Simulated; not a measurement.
# Neighbours in CO₂, shell by shell

CO₂ in the tetragonal space group I4̄2d; a = 3.909 Å and c = 5.935 Å. Cell and atoms were relaxed with r²SCAN.

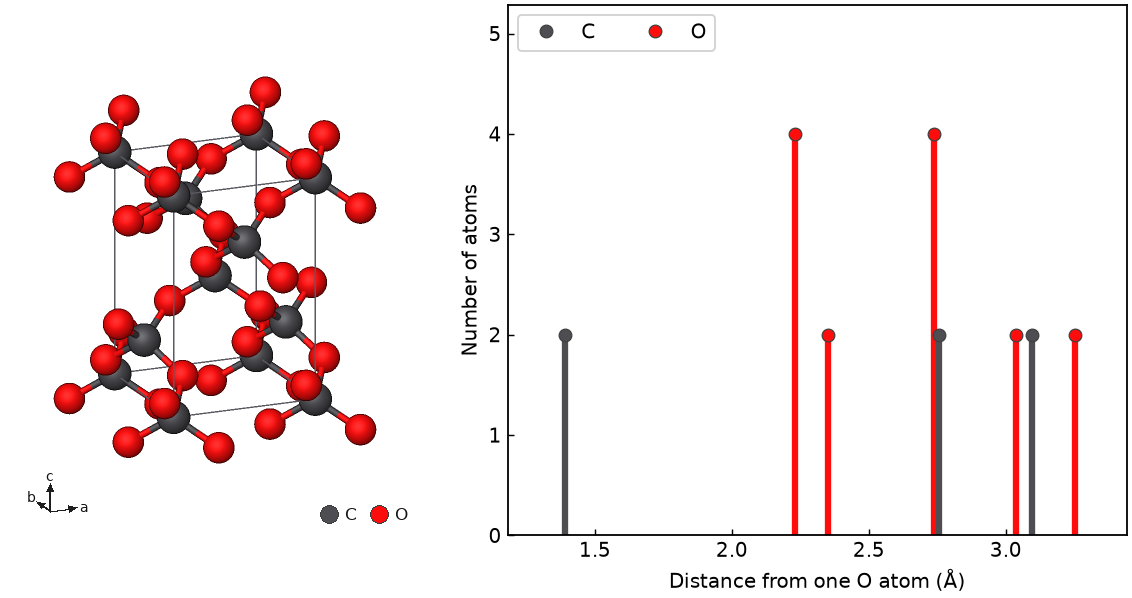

Counting outward from one O, the atoms come in shells: 2 C at 1.39 Å, 4 O at 2.23 Å, 2 O at 2.35 Å and 4 O at 2.74 Å. These are the distances at which a pair distribution function of the crystal peaks. The nearest other O atoms lie 2.23 Å away, 1.60 times as far as the first shell.

| distance (Å) | element | atoms |
| --- | --- | --- |
| 1.391 | C | 2 |
| 2.229 | O | 4 |
| 2.352 | O | 2 |
| 2.738 | O | 4 |
| 2.757 | C | 2 |
| 3.037 | O | 2 |
| 3.094 | C | 2 |
| 3.254 | O | 2 |

Cost of the run (cell relaxation, r2SCAN, CO2, 6 atoms, k-mesh 8×8×8, cutoff 500 eV): 12 s of wall time on 4 threads of Intel Xeon Platinum 8375C at 2.90GHz (Ice Lake), shared host.
